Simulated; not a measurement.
**Geometry relaxation, with input and output: HCl**

- system: HCl
- method: RKS PBE0-D4/def2-TZVP

Figures and captions count atoms from 1; the log counts them from 0 in places.

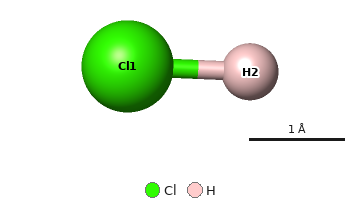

*The input geometry (ball-and-stick view, seen at a tilt; atoms are numbered from 1 in the order of the input).*

Bond lengths as drawn: Cl–H 1.29 Å.

Key numbers

```tsv
quantity	value
outcome	converged
total energy	−12535.3211 eV
mean-field energy	−12535.3165 eV
dispersion energy	−0.0046 eV
SCF solution under orbital rotations	stable
largest force (length of the vector) at the end	0.005 eV/Å
dipole moment	1.26 D
hardware	4 CPU threads, shared host
peak memory	1.1 GiB
```

Input
```yaml
crystal:
  periodic: [false, false, false]
  atoms:
    - {symbol: Cl, position_ang: [2.371110, -2.434566, -0.810526]}
    - {symbol: H, position_ang: [1.113509, -2.564302, -0.536008]}
basis:
  gaussian: {orbitals: def2-TZVP}
hamiltonian: {xc: pbe0, dispersion: d4}
relax: {f_tol: 0.005, max_steps: 200}
```

Command:
```bash
dft run in.yaml --threads 4 --pin off --events-out ev --progress --plain --max-ram 46080MiB --backend cpu
```

Output
```
Functional definition: PBE0
  name "PBE0"
  cite "Adamo & Barone, J. Chem. Phys. 110, 6158 (1999) doi:10.1063/1.478522"
  cite "Perdew, Burke & Ernzerhof, Phys. Rev. Lett. 77, 3865 (1996) doi:10.1103/PhysRevLett.77.3865"
  parent pbe
  parameter a = 0.25
  parameter kappa = 0.804
  parameter beta = 0.06672455060314922
  exchange = (1 - a)*pbe_x(kappa = kappa, mu = beta*pi^2/3) + a*exact_x
  correlation = pbe_c(beta = beta)
312 factors; their error is unknown
mean field evaluation 1: about -12535.0549 eV, gradient 9.4e0 eV
mean field evaluation 2: about -12535.1330 eV, gradient 8.8e0 eV
mean field evaluation 4: about -12535.2743 eV, gradient 2.3e-1 eV
mean field evaluation 8: about -12535.3130 eV, gradient 5.9e-4 eV
mean field -12535.31296443 eV, -460.6642547024 hartree, gradient 4.2e-5 eV, S^2 0.000000; 0 other end points of the search recorded, 0 dependent functions left out
the calculation of the forces begins
reference -12535.31297985 eV, -460.6642552692 hartree; 9, 9 occupied and 34, 34 virtual orbitals, 312 factors
relax step   1: F+E_penalty+E_count = -12535.31755397 eV  Δ(F+E_penalty+E_count) = +0.000e0 eV  max|allowed force component| = 4.493e-1 eV/Å  Δτ_max = 0.0000 Å  (20 SCF iters, accepted)
these checks for a lower state are left out or cut short: starts, cluster_reference, orbital_swaps, neighbouring_geometries, increment
312 factors; their error is unknown
mean field evaluation 16: about -12535.3159 eV, gradient 9.4e-6 eV
mean field -12535.31589018 eV, -460.6643622218 hartree, gradient 9.7e-6 eV, S^2 0.000000; 0 other end points of the search recorded, 0 dependent functions left out
the calculation of the forces begins
reference -12535.31590556 eV, -460.6643627869 hartree; 9, 9 occupied and 34, 34 virtual orbitals, 312 factors
relax step   2: F+E_penalty+E_count = -12535.32047277 eV  Δ(F+E_penalty+E_count) = -2.919e-3 eV  max|allowed force component| = 1.837e-1 eV/Å  Δτ_max = 0.0045 Å  (25 SCF iters, accepted)
these checks for a lower state are left out or cut short: starts, cluster_reference, orbital_swaps, neighbouring_geometries, increment
312 factors; their error is unknown
mean field -12535.31645818 eV, -460.6643830956 hartree, gradient 1.0e-5 eV, S^2 0.000000; 0 other end points of the search recorded, 0 dependent functions left out
the calculation of the forces begins
reference -12535.31647353 eV, -460.6643836595 hartree; 9, 9 occupied and 34, 34 virtual orbitals, 312 factors
relax step   3: F+E_penalty+E_count = -12535.32103598 eV  Δ(F+E_penalty+E_count) = -5.632e-4 eV  max|allowed force component| = 4.540e-3 eV/Å  Δτ_max = 0.0030 Å  (25 SCF iters, accepted)
312 factors; their error is unknown
mean field evaluation 32: about -12535.1428 eV, gradient 8.7e0 eV
```

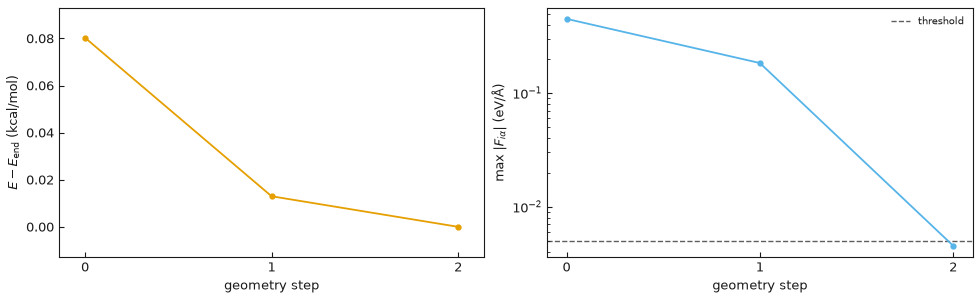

*Progress of the relaxation, step by step (the first geometry is step 0 here and step 1 in the log).*

After 2 geometry steps the energy has fallen by 0.08 kcal/mol. The largest force component goes from 0.45 to 0.0045 eV/Å. The largest moves after the best rigid fit, 0.008 Å, are those of Cl1 and H2. Largest moves by element: Cl 0.008 Å, H 0.008 Å. Among the contacts that change: Cl1–H2 1.294 → 1.279 Å. (Atoms are counted from 1 in the order of the input.)

```
mean field -12535.31645818 eV, -460.6643830956 hartree, gradient 1.0e-5 eV, S^2 0.000000; 1 other end points of the search recorded, 0 dependent functions left out
the calculation of the forces begins
reference -12535.31647353 eV, -460.6643836595 hartree; 9, 9 occupied and 34, 34 virtual orbitals, 312 factors
Total energy: -12535.32105132 eV, -460.6645518903 hartree
Atom 0 at     2.363814    -2.435319    -0.808933 Å, force     0.004540     0.000468    -0.000991 eV/Å
Atom 1 at     1.120805    -2.563549    -0.537601 Å, force    -0.004540    -0.000468     0.000991 eV/Å
Dipole moment:    -0.255250    -0.026332     0.055718 e Å
```

Trajectory as extended XYZ (Å, eV, eV/Å), 3 frames, from step=1 to step=3
```
2
Properties=species:S:1:pos:R:3:forces:R:3 step=1 energy=-12535.31755
Cl    2.3711   -2.4346   -0.8105   -0.4493  -0.0464   0.0981
H     1.1135   -2.5643   -0.5360    0.4493   0.0464  -0.0981
2
Properties=species:S:1:pos:R:3:forces:R:3 step=2 energy=-12535.32047
Cl    2.3668   -2.4350   -0.8096   -0.1837  -0.0190   0.0401
H     1.1179   -2.5639   -0.5370    0.1837   0.0190  -0.0401
2
Properties=species:S:1:pos:R:3:forces:R:3 step=3 energy=-12535.32104
Cl    2.3638   -2.4353   -0.8089    0.0045   0.0005  -0.0010
H     1.1208   -2.5635   -0.5376   -0.0045  -0.0005   0.0010
```

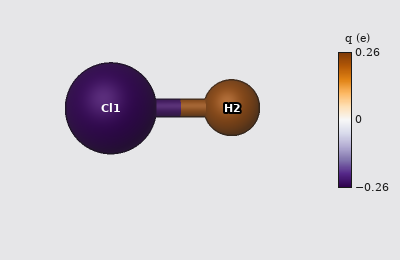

*Mulliken charges, as the colour of each atom (ball-and-stick view, seen on its broad side; atoms are numbered from 1 in the order of the input; Mulliken charges depend strongly on the basis).*

By element: Cl −0.25 and H +0.25 e.

The PBE0-D4/def2-TZVP relaxation behind this (2 atoms in its input) needed 0.5 s of wall time on 4 threads of AMD EPYC 7R13. The machine was shared, and the program was a development build.
